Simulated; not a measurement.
# How the lattice of Re takes up heat

Re in the cubic space group Fm3̄m; a = 3.858 Å. The phonons behind the curve were computed with LDA by density-functional perturbation theory on 4 × 4 × 4 wavevectors (a plane-wave cutoff of 816 eV and 16 × 16 × 16 k-points).

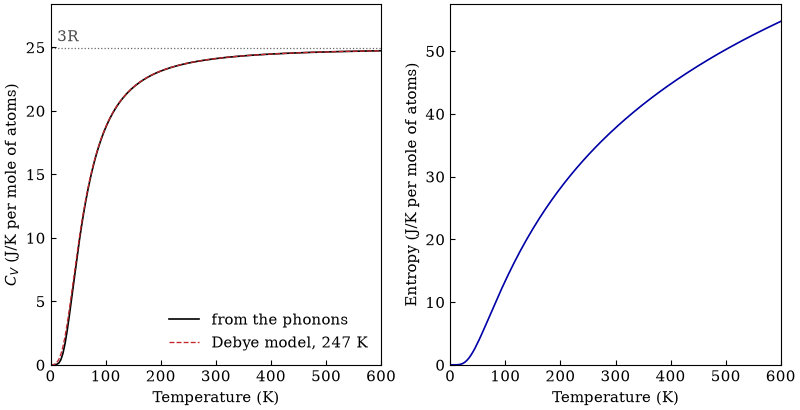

At 300 K the heat capacity is 24.1 J/K per mole of atoms, 97 % of the classical 3R = 24.9. Half of 3R is reached at 62 K and 90 % at 169 K. The highest phonon frequency is 180 cm⁻¹, which corresponds to 259 K: far below that temperature the stiffest modes are hardly excited. The dashed line is a Debye model with 247 K, taken from the second moment of the spectrum. It departs most near 26 K, where it is 0.6 J/K higher than the sum over the computed modes. The vibrational entropy at 300 K is 37.8 J/K per mole of atoms. All of this is harmonic, at constant volume.

This is not the usual form of Re, which has the space group P6₃/mmc.

The run (DFPT phonons, LDA, Re, 1 atom, k-mesh 16×16×16, cutoff 816.3 eV, q-mesh 4×4×4) took 44 s on 8 threads of AMD EPYC 7R43 (Zen 3), shared host.
